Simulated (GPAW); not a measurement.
# VS₂: electron bands

A single layer of VS₂ with a hexagonal cell, 2.8 Å from its lowest to its highest nuclei; a = 3.269 Å in the plane. The plot shows bands taken from a PBEsol calculation with spin–orbit coupling by GPAW (a plane-wave cutoff of 420 eV and 12 × 12 × 1 k-points). Zero is the Fermi level.

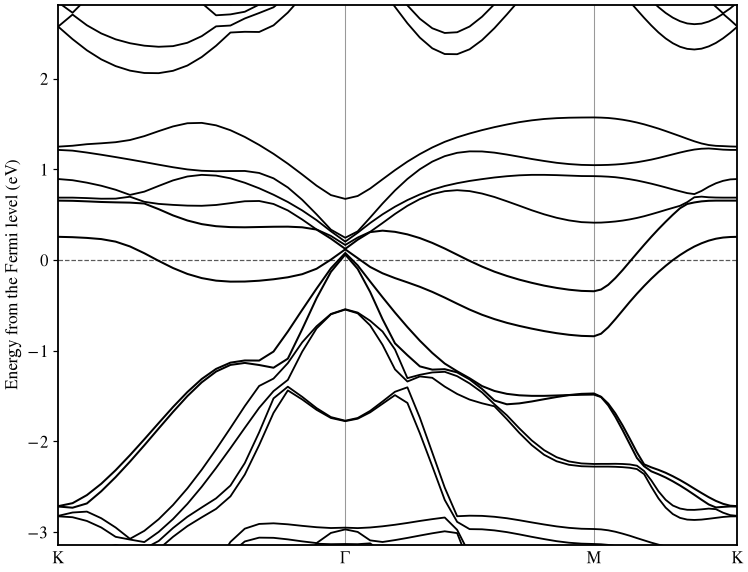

Four bands cross the Fermi level on these lines, so there is no gap. The lowest of them runs from −2.73 eV between K and Γ (about 5 % of the way from K) to 0.06 eV at Γ. Another, higher up, runs from −2.71 eV at K to 0.08 eV at Γ.

Run time: 92 s on 4 MPI ranks of Arm Neoverse V2, shared host (GPAW, SCF and bands, PBEsol, spin-orbit, VS2, 3 atoms, k-mesh 12×12×1, cutoff 420 eV).
